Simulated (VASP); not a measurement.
# MnCuAs seen along its three axes

MnCuAs, tetragonal, space group P4/nmm (No. 129), with a = 3.584 Å and c = 6.330 Å. Cell and atoms were relaxed with PBEsol in VASP.

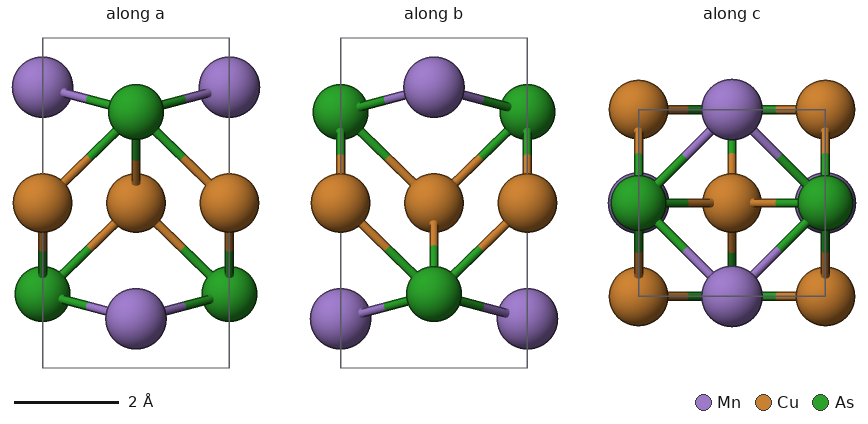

Down c the outline of the cell is a square, 3.58 Å on a side. The other two views show the cell's height c = 6.33 Å.

Atoms that lie behind one another merge in such a view: the 13 balls drawn show at 9 places down a, 9 places down b and 9 places down c.

Run time: 3.2 min on 8 MPI ranks of Intel Xeon 6975P-C (Granite Rapids), shared host (VASP, cell relaxation, PBEsol, spin-polarised, MnCuAs, 6 atoms, k-mesh 8×8×6, cutoff 600 eV).
